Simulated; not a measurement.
## Run report: Ta₆Si, geometry relaxation (part 1 of 2)

The run: geometry relaxation of Ta₆Si (slab, 7 atoms in the cell). Method and program: DFT PBE, scalar-relativistic, plane waves, PAW, PAW set soft_1, no spin polarisation.

The structure derives from an entry of the Crystallography Open Database. The input holds or restrains some coordinates. Forces given for the steps count only the free coordinates. Figures and captions count atoms from 1; the log counts them from 0 in places.

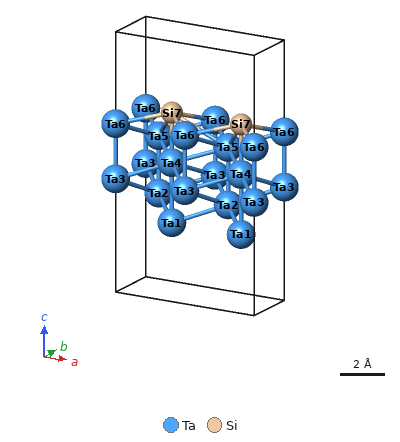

Fig. 1: The structure as given in the input (ball-and-stick view of the 2 × 1 repeat of the cell, with the vacuum cut short, seen slightly off an axis; atoms are numbered from 1 in the order of the input). An atom can appear more than once, as a periodic image.

## Input
```yaml
crystal:
  lattice:
    - [4.6937283334, 0.0, 0.0]
    - [-2.3468641667, 4.0648879751, 0.0]
    - [0.0, 0.0, 19.9881921067]
  atoms:
    - { symbol: Ta, position: [0.6666666667, 0.3333333333, 0.2001181487] }
    - { symbol: Ta, position: [0.3333333333, 0.6666666667, 0.2480516125] }
    - { symbol: Ta, position: [0.0, 0.0, 0.2959850764] }
    - { symbol: Ta, position: [0.6666666667, 0.3333333333, 0.340184244] }
    - { symbol: Ta, position: [0.3333333333, 0.6666666667, 0.3819724415] }
    - { symbol: Ta, position: [0.0, 0.0, 0.4246603225] }
    - { symbol: Si, position: [0.6666666667, 0.3333333333, 0.4566792263] }
basis:
  ecutwfc: 420
kpoints:
  mp_grid: { grid: [6, 6, 1] }
hamiltonian:
  xc: pbe
  pseudopotentials: { kind: paw, paw: { folder: soft_1 } }
scf:
  occupations: { method: gaussian, width: 0.1 }
output:
  forces: true
  eigenvalues: true
  write_density: true
  write_potential: true
  elf: true
  volumetric_format: npy
relax:
  adjacent_minimum: "off"
  f_tol: 0.025
  max_steps: 16
  constraints: [{ sites: [0, 1, 2, 3, 4, 5] }, { sites: [6], fix: xy }]
efield:
  axis: 3
  dipole_correction: true
  ramp_width: 0.04
```

Machine: 1 thread of Arm Neoverse N1, 98 GiB of memory available, shared host.

Command:
```bash
dft run input.yaml --threads 1 --pin off --max-ram 3072MiB --backend cpu --events-out ev --progress --plain --runs-dir out
```

## The program's output
```
Engine: dft, aarch64-unknown-linux-gnu
Pseudopotentials: kind: paw
Pseudopotential: Ta, paw, valence charge 13, recommended cutoff 420 eV (normal), [file]
Pseudopotential: Si, paw, valence charge 4, recommended cutoff 420 eV (normal), [file]
Functional definition: PBE
  parameter kappa = 0.804
  parameter beta = 0.06672455060314922
  exchange = pbe_x(kappa = kappa, mu = beta*pi^2/3)
  correlation = pbe_c(beta = beta)
Crystal: 7 atoms, lattice volume = 381.364 Å³
Basis set: ecut = 420 eV, 7417 PW (Γ), exchange–correlation on 64×64×270 points (8 copies of the dense FFT grid, shifted against one another)
Bands: 50, of which v1, the nominal top of the filled ones, is band 41 counted from 1 (40 counted from 0)
Symmetry: 6 space group operations
Space group: P3m1 (ITA 156), of the structure as read, at distance tolerance 7.3e-5 Å
k-points: 7 of 36 (time reversal used)
Non-local potential: Ta, projectors of the file, l = 0: 3, l = 1: 2, l = 2: 2, l = 3: 1
Non-local potential: Si, projectors of the file, l = 0: 2, l = 1: 2, l = 2: 1
PAW form: soft (Blöchl's): semilocal exchange-correlation on the pseudo side does not see the compensation charge
PAW one-centre angular grid: Ta, 590 points (default); XC on 64 Gauss nodes
PAW one-centre angular grid: Si, 110 points (default); XC on 64 Gauss nodes
Initial density: superposition of atomic densities (neutral atoms: chi_scale 0, normalization atom)
Initial wavefunctions: pseudopotential atomic-orbital guess
Functional: x = pbe(κ = 0.804, μ = 0.2195149727645171), c = pbe(β = 0.06672455060314922)
SCF iter   1: F=—  HF=-60235.670405 eV  |F-HF|=—  |Δ(HF+E_count)|=         —  Δρ=4.22e-2  dr2=6.44e1  ethr=3.10e-3  p=-0.000 e·Å  D=-1.85e-6 V/Å  ΔV_dip=0.00 eV  dr2_dipole=6.72e0  V_vac-E_F(+/−)=7.15/7.15 eV  ⟨swp⟩=9.6  Hψ=1759  notcnv=0
efield: sawtooth ramp at fractional position 0.8084 (placed from the atoms, in the widest stretch of the axis that holds none; the zero of the levels goes with the place), width 0.0400; the density the first Hamiltonian is built on has a dipole p = -0.000 e·Å; the dipole correction subtracts the counter field D = -1.85e-6 V/Å, which shifts the + side's vacuum level by +0.00 eV against the − side's; the planar-averaged density in the ramp window peaks in size at 2.2e-6 e/Å³
preconditioner: auto → LDOS  [metal: Δε(μ)=0.026 eV  Ē_g=4.611 eV  σ=0.100 eV  W_gap=0.14  n_scr=66 (ndim 8)  ℏωp=11.1 eV  f_vac=0.561  D(μ)=8.75/eV (n_scr^D=66)  β→1.0]
SCF iter   2: F=—  HF=-60231.084113 eV  |F-HF|=—  |Δ(HF+E_count)|=    4.59e0  Δρ=3.11e-2  dr2=2.72e1  ethr=3.10e-3  p=-0.325 e·Å  D=-1.54e-1 V/Å  ΔV_dip=3.08 eV  dr2_dipole=5.75e0  V_vac-E_F(+/−)=5.10/2.02 eV  ⟨swp⟩=6.0  Hψ=1026  notcnv=0  defer=16
SCF iter   3: F=—  HF=-60229.633844 eV  |F-HF|=—  |Δ(HF+E_count)|=    1.45e0  Δρ=8.87e-3  dr2=2.35e0  ethr=3.10e-3  p=-0.115 e·Å  D=-5.48e-2 V/Å  ΔV_dip=1.10 eV  dr2_dipole=1.35e-1  V_vac-E_F(+/−)=5.53/4.43 eV  ⟨swp⟩=5.3  Hψ=810  notcnv=0  defer=13
SCF iter   4: F=—  HF=-60229.382647 eV  |F-HF|=—  |Δ(HF+E_count)|=   2.51e-1  Δρ=2.57e-3  dr2=8.00e-2  ethr=2.86e-3  p=-0.156 e·Å  D=-7.40e-2 V/Å  ΔV_dip=1.48 eV  dr2_dipole=7.20e-4  V_vac-E_F(+/−)=5.07/3.59 eV  ⟨swp⟩=3.4  Hψ=503  notcnv=0  defer=13
SCF iter   5: F=—  HF=-60229.376006 eV  |F-HF|=—  |Δ(HF+E_count)|=   6.64e-3  Δρ=1.16e-3  dr2=2.23e-2  ethr=9.76e-5  p=-0.161 e·Å  D=-7.62e-2 V/Å  ΔV_dip=1.52 eV  dr2_dipole=5.00e-3  V_vac-E_F(+/−)=4.89/3.36 eV  ⟨swp⟩=3.6  Hψ=711  notcnv=0  defer=15
SCF iter   6: F=—  HF=-60229.375762 eV  |F-HF|=—  |Δ(HF+E_count)|=   2.44e-4  Δρ=5.06e-4  dr2=5.24e-3  ethr=2.72e-5  p=-0.156 e·Å  D=-7.42e-2 V/Å  ΔV_dip=1.48 eV  dr2_dipole=1.41e-3  V_vac-E_F(+/−)=4.86/3.38 eV  ⟨swp⟩=2.4  Hψ=501  notcnv=0  defer=15
SCF iter   7: F=—  HF=-60229.375819 eV  |F-HF|=—  |Δ(HF+E_count)|=   5.67e-5  Δρ=1.17e-4  dr2=9.42e-5  ethr=6.39e-6  p=-0.154 e·Å  D=-7.30e-2 V/Å  ΔV_dip=1.46 eV  dr2_dipole=1.12e-7  V_vac-E_F(+/−)=4.84/3.38 eV  ⟨swp⟩=2.1  Hψ=397  notcnv=0  defer=15
SCF iter   8: F=—  HF=-60229.375838 eV  |F-HF|=—  |Δ(HF+E_count)|=   1.94e-5  Δρ=5.00e-5  dr2=3.28e-5  ethr=1.91e-8  p=-0.153 e·Å  D=-7.27e-2 V/Å  ΔV_dip=1.45 eV  dr2_dipole=9.08e-6  V_vac-E_F(+/−)=4.83/3.37 eV  ⟨swp⟩=32.4  Hψ=4613  notcnv=0
SCF iter   9: F=-60229.375842 eV  HF=-60229.375842 eV  |F-HF|=2.48e-7  |Δ(HF+E_count)|=   3.95e-6  Δρ=1.29e-5  dr2=1.52e-6  ethr=1.91e-8  p=-0.153 e·Å  D=-7.25e-2 V/Å  ΔV_dip=1.45 eV  dr2_dipole=7.58e-8  V_vac-E_F(+/−)=4.82/3.37 eV  ⟨swp⟩=17.7  Hψ=3427  notcnv=0
SCF 1 converged in 9 iterations: F = -60229.375842 eV  dr2 = 1.52e-6
  greatest PAW one-centre occupation: 0.999 electrons in one spin orbital (limit 2), on the Ta atom at site 2 (counted from 0), in its partial waves of l = 0
relax step   1: F+E_penalty+E_count = -60229.37584168 eV  Δ(F+E_penalty+E_count) = +0.000e0 eV  max|allowed force component| = 2.604e0 eV/Å  Δτ_max = 0.0000 Å  (9 SCF iters, dr2 threshold 1.56e-5 eV, accepted)
Initial density: handed on by an earlier stage of this run
Initial wavefunctions: those handed on with the density
iter 1 solved again at ethr=4.93e-4 eV; its pass at ethr=3.10e-3 eV (dr2=4.04e-1 eV) is discarded
SCF iter   1: F=—  HF=-60229.669558 eV  |F-HF|=—  |Δ(HF+E_count)|=         —  Δρ=4.67e-3  dr2=3.35e-1  ethr=4.93e-4  p=-0.153 e·Å  D=-7.25e-2 V/Å  ΔV_dip=1.45 eV  dr2_dipole=4.65e-3  V_vac-E_F(+/−)=4.79/3.34 eV  ⟨swp⟩=2.0  Hψ=1177  notcnv=0  defer=14
efield: sawtooth ramp at fractional position 0.8084 (handed on by an earlier solve), width 0.0400; the density the first Hamiltonian is built on has a dipole p = -0.153 e·Å; the dipole correction subtracts the counter field D = -7.25e-2 V/Å, which shifts the + side's vacuum level by +1.45 eV against the − side's; the planar-averaged density in the ramp window peaks in size at 3.0e-6 e/Å³
preconditioner: auto → LDOS  [metal: Δε(μ)=0.044 eV  Ē_g=3.742 eV  σ=0.100 eV  W_gap=0.25  n_scr=66 (ndim 8)  ℏωp=11.1 eV  f_vac=0.565  D(μ)=9.96/eV (n_scr^D=66)  β→1.0]
SCF iter   2: F=—  HF=-60229.630832 eV  |F-HF|=—  |Δ(HF+E_count)|=   3.87e-2  Δρ=2.57e-3  dr2=4.87e-2  ethr=4.09e-4  p=-0.166 e·Å  D=-7.88e-2 V/Å  ΔV_dip=1.58 eV  dr2_dipole=1.38e-6  V_vac-E_F(+/−)=4.94/3.36 eV  ⟨swp⟩=2.7  Hψ=552  notcnv=0  defer=14
SCF iter   3: F=—  HF=-60229.623321 eV  |F-HF|=—  |Δ(HF+E_count)|=   7.51e-3  Δρ=7.76e-4  dr2=7.61e-3  ethr=5.94e-5  p=-0.164 e·Å  D=-7.78e-2 V/Å  ΔV_dip=1.55 eV  dr2_dipole=3.33e-4  V_vac-E_F(+/−)=4.92/3.37 eV  ⟨swp⟩=3.0  Hψ=607  notcnv=0  defer=14
SCF iter   4: F=—  HF=-60229.622075 eV  |F-HF|=—  |Δ(HF+E_count)|=   1.25e-3  Δρ=2.44e-4  dr2=1.27e-3  ethr=9.28e-6  p=-0.167 e·Å  D=-7.94e-2 V/Å  ΔV_dip=1.59 eV  dr2_dipole=1.58e-7  V_vac-E_F(+/−)=4.95/3.36 eV  ⟨swp⟩=2.4  Hψ=570  notcnv=0  defer=14
SCF iter   5: F=-60229.622002 eV  HF=-60229.622017 eV  |F-HF|=1.49e-5  |Δ(HF+E_count)|=   5.75e-5  Δρ=7.33e-5  dr2=3.78e-5  ethr=1.22e-7  p=-0.170 e·Å  D=-8.04e-2 V/Å  ΔV_dip=1.61 eV  dr2_dipole=7.16e-6  V_vac-E_F(+/−)=4.97/3.36 eV  ⟨swp⟩=25.7  Hψ=4151  notcnv=0
SCF 2 converged in 5 iterations: F = -60229.622002 eV  dr2 = 3.78e-5
  Residual-converged pass: ⟨swp⟩=1.0  Hψ=378  notcnv=0  max |occ|·‖R‖ = 7.0e-9 eV (tolerance 1.0e-8 eV)  dr2=3.78e-5  dr2_onsite=2.74e-7  max |Δocc| = 2.4e-10
relax step   2: F+E_penalty+E_count = -60229.62200227 eV  Δ(F+E_penalty+E_count) = -2.462e-1 eV  max|allowed force component| = 1.613e-1 eV/Å  Δτ_max = 0.1947 Å  (5 SCF iters, dr2 threshold 1.00e-4 eV, accepted)
SCF iter   1: F=—  HF=-60229.623513 eV  |F-HF|=—  |Δ(HF+E_count)|=         —  Δρ=4.16e-4  dr2=3.13e-3  ethr=4.35e-5  p=-0.170 e·Å  D=-8.04e-2 V/Å  ΔV_dip=1.61 eV  dr2_dipole=1.62e-4  V_vac-E_F(+/−)=4.97/3.36 eV  ⟨swp⟩=2.0  Hψ=617  notcnv=0  defer=9
efield: sawtooth ramp at fractional position 0.8084 (handed on by an earlier solve), width 0.0400; the density the first Hamiltonian is built on has a dipole p = -0.170 e·Å; the dipole correction subtracts the counter field D = -8.04e-2 V/Å, which shifts the + side's vacuum level by +1.61 eV against the − side's; the planar-averaged density in the ramp window peaks in size at 3.2e-6 e/Å³
preconditioner: auto → LDOS  [metal: Δε(μ)=0.041 eV  Ē_g=3.747 eV  σ=0.100 eV  W_gap=0.23  n_scr=66 (ndim 8)  ℏωp=11.1 eV  f_vac=0.565  D(μ)=9.84/eV (n_scr^D=66)  β→1.0]
SCF iter   2: F=—  HF=-60229.623180 eV  |F-HF|=—  |Δ(HF+E_count)|=   3.34e-4  Δρ=2.29e-4  dr2=4.03e-4  ethr=3.82e-6  p=-0.171 e·Å  D=-8.12e-2 V/Å  ΔV_dip=1.62 eV  dr2_dipole=3.61e-7  V_vac-E_F(+/−)=4.99/3.36 eV  ⟨swp⟩=2.7  Hψ=542  notcnv=0  defer=8
SCF iter   3: F=—  HF=-60229.623409 eV  |F-HF|=—  |Δ(HF+E_count)|=   2.30e-4  Δρ=8.29e-5  dr2=8.51e-5  ethr=4.92e-7  p=-0.171 e·Å  D=-8.12e-2 V/Å  ΔV_dip=1.62 eV  dr2_dipole=2.89e-6  V_vac-E_F(+/−)=4.98/3.36 eV  ⟨swp⟩=2.9  Hψ=597  notcnv=0  defer=8
SCF iter   4: F=—  HF=-60229.623398 eV  |F-HF|=—  |Δ(HF+E_count)|=   1.08e-5  Δρ=2.71e-5  dr2=1.61e-5  ethr=1.04e-7  p=-0.172 e·Å  D=-8.14e-2 V/Å  ΔV_dip=1.63 eV  dr2_dipole=3.75e-8  V_vac-E_F(+/−)=4.99/3.36 eV  ⟨swp⟩=2.3  Hψ=536  notcnv=0  defer=8
SCF iter   5: F=-60229.623398 eV  HF=-60229.623398 eV  |F-HF|=1.14e-7  |Δ(HF+E_count)|=   2.17e-8  Δρ=8.39e-6  dr2=5.31e-7  ethr=1.98e-9  p=-0.172 e·Å  D=-8.15e-2 V/Å  ΔV_dip=1.63 eV  dr2_dipole=1.41e-7  V_vac-E_F(+/−)=4.99/3.36 eV  ⟨swp⟩=20.4  Hψ=3514  notcnv=0
SCF 3 converged in 5 iterations: F = -60229.623398 eV  dr2 = 5.31e-7
relax step   3: F+E_penalty+E_count = -60229.62339832 eV  Δ(F+E_penalty+E_count) = -1.396e-3 eV  max|allowed force component| = 2.165e-2 eV/Å  Δτ_max = 0.0201 Å  (5 SCF iters, dr2 threshold 1.63e-6 eV, accepted)
iter 1 solved again at ethr=6.37e-10 eV; its pass at ethr=3.10e-3 eV (dr2=5.22e-7 eV) is discarded
SCF iter   1: F=—  HF=-60229.623400 eV  |F-HF|=—  |Δ(HF+E_count)|=         —  Δρ=8.40e-6  dr2=5.23e-7  ethr=6.37e-10  p=-0.172 e·Å  D=-8.15e-2 V/Å  ΔV_dip=1.63 eV  dr2_dipole=1.35e-7  V_vac-E_F(+/−)=4.99/3.36 eV  ⟨swp⟩=1.0  Hψ=868  notcnv=0
efield: sawtooth ramp at fractional position 0.8084 (handed on by an earlier solve), width 0.0400; the density the first Hamiltonian is built on has a dipole p = -0.172 e·Å; the dipole correction subtracts the counter field D = -8.15e-2 V/Å, which shifts the + side's vacuum level by +1.63 eV against the − side's; the planar-averaged density in the ramp window peaks in size at 2.9e-6 e/Å³
preconditioner: auto → LDOS  [metal: Δε(μ)=0.040 eV  Ē_g=3.749 eV  σ=0.100 eV  W_gap=0.22  n_scr=66 (ndim 8)  ℏωp=11.1 eV  f_vac=0.565  D(μ)=9.82/eV (n_scr^D=66)  β→1.0]
SCF iter   2: F=—  HF=-60229.623399 eV  |F-HF|=—  |Δ(HF+E_count)|=   9.94e-7  Δρ=6.26e-6  dr2=6.28e-7  ethr=6.37e-10  p=-0.172 e·Å  D=-8.16e-2 V/Å  ΔV_dip=1.63 eV  dr2_dipole=3.51e-8  V_vac-E_F(+/−)=4.99/3.36 eV  ⟨swp⟩=2.0  Hψ=521  notcnv=0
SCF iter   3: F=-60229.623399 eV  HF=-60229.623399 eV  |F-HF|=3.98e-9  |Δ(HF+E_count)|=   1.25e-8  Δρ=2.01e-6  dr2=4.02e-8  ethr=1.22e-10  p=-0.172 e·Å  D=-8.16e-2 V/Å  ΔV_dip=1.63 eV  dr2_dipole=1.05e-8  V_vac-E_F(+/−)=4.99/3.36 eV  ⟨swp⟩=11.1  Hψ=2869  notcnv=0
SCF 4 converged in 3 iterations: F = -60229.623399 eV  dr2 = 4.02e-8
relax step   4: F+E_penalty+E_count = -60229.62339863 eV  Δ(F+E_penalty+E_count) = -3.130e-7 eV  max|allowed force component| = 2.168e-2 eV/Å  Δτ_max = 0.0000 Å  (3 SCF iters, accepted)
```

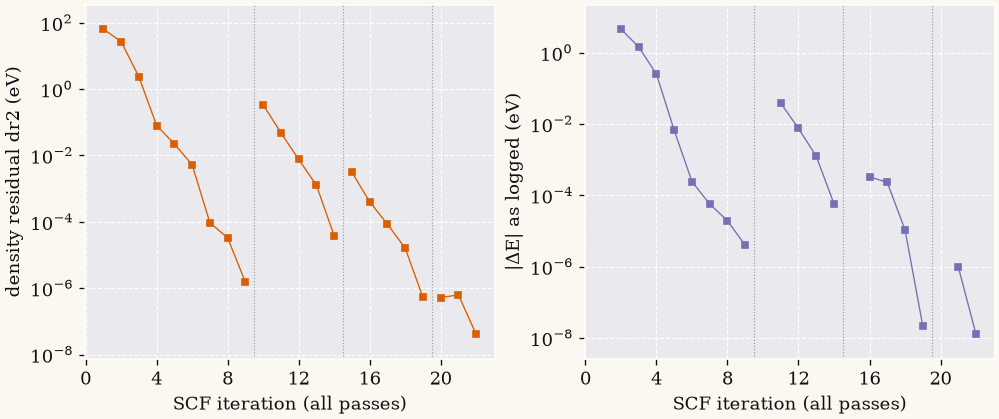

Fig. 2: Convergence of the self-consistent field: density residual dr2 and size of the energy change against the SCF iteration. The dotted lines part the SCF passes of the relaxation: geometry steps, rejected trials and re-solves on a re-selected basis. The passes take 9, 5, 5 and 3 iterations.

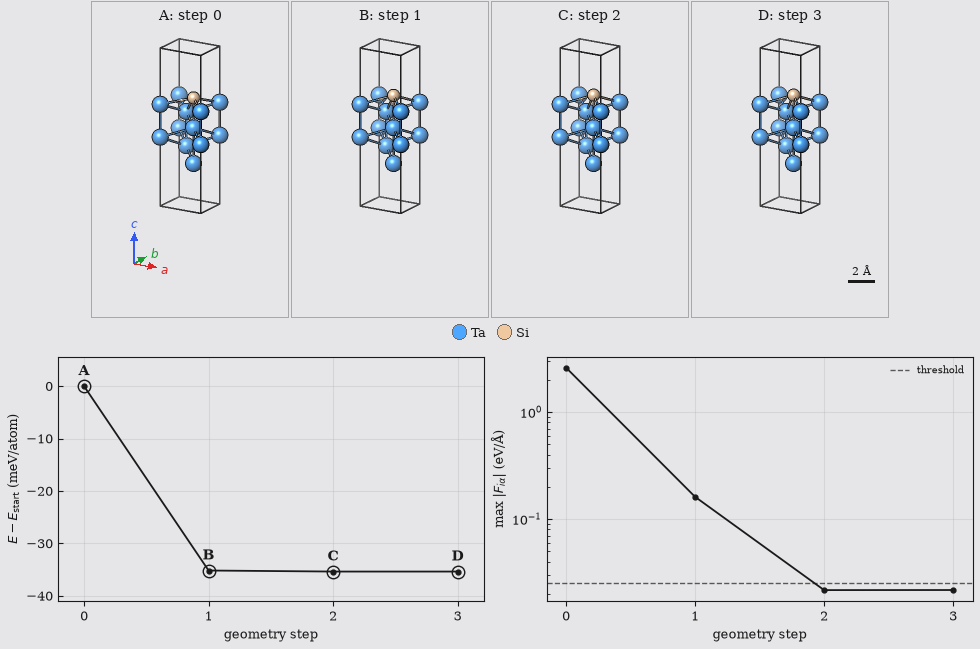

Fig. 3: Frames of the restrained relaxation (ball-and-stick view of the cell of the calculation, with the vacuum cut short, seen slightly off an axis) above the curves, on which the letters mark them (the first geometry is step 0 here and step 1 in the log).

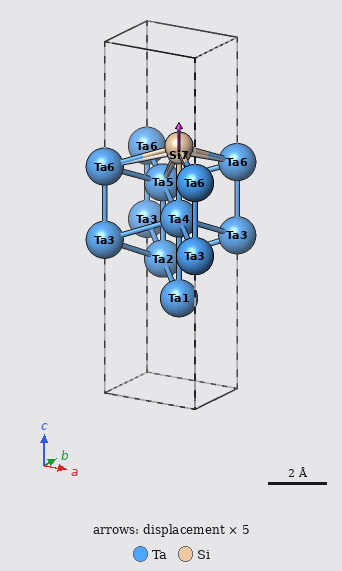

Fig. 4: Start (faint) and end (solid) with the displacements as pink arrows, magnified 5 times (ball-and-stick view of the cell of the calculation, with the vacuum cut short, seen slightly off an axis). Over 3 geometry steps the energy falls by 35.4 meV per atom. The largest force component goes from 2.6 to 0.022 eV/Å. The largest move is that of Si7, 0.21 Å. Ta stays in place. The lattice vectors keep their values. Among the contacts that change: Ta4–Si7 2.329 → 2.543 Å, Ta5–Si7 3.094 → 3.203 Å, Ta6–Si7 2.784 → 2.842 Å. (Atoms are counted from 1 in the order of the input.)

The PBE relaxation behind this (7 atoms in its input) took 1.9 min of wall time on one thread of Arm Neoverse N1. The machine was shared with other jobs. The program was a development build.
